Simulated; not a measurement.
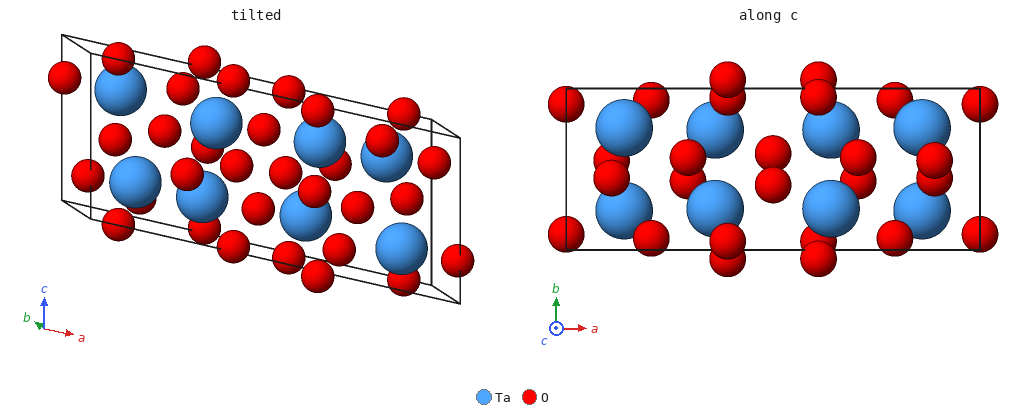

This spheres-only model is shown slightly off an axis and along the c axis. Thin lines show the conventional unit cell, with boundary atoms drawn in all their periodic places. Some atoms of the next cells are drawn as well.

Ta$_{2}$O$_{5}$, space group C2/c (No. 15), a = 12.73 Å, b = 4.82 Å, c = 5.47 Å, α = 90.00°, β = 104.20°, γ = 90.00°.

Electronic-structure method: DFT LDA, scalar-relativistic, plane waves, PAW. Parameters: 420 eV cutoff, k-points about 0.30 Å⁻¹ apart, no spin polarisation.

> What is the band gap, if any?

An insulator at this level, with a gap of 3.19 eV on the k-mesh (the true edges may lie between mesh points, so the gap can be somewhat smaller).

> Would the cell expand or shrink if it could?

The computed pressure is 0.0 GPa, close to zero.

The structure was taken from a measured structure from the Crystallography Open Database. Earlier steps of the study, as a rule a relaxation of our own, may have changed the cell and positions, so they can lie some per cent off the listed ones. It went into a calculation with the program.

Timing: the run behind this (14 atoms in its input, 2 SCF iterations) needed 4.8 s of wall time on 4 threads of virtual AMD Turin (Zen 5), with a peak memory of 0.84 GiB. The host was shared with other jobs. The program was a development build.
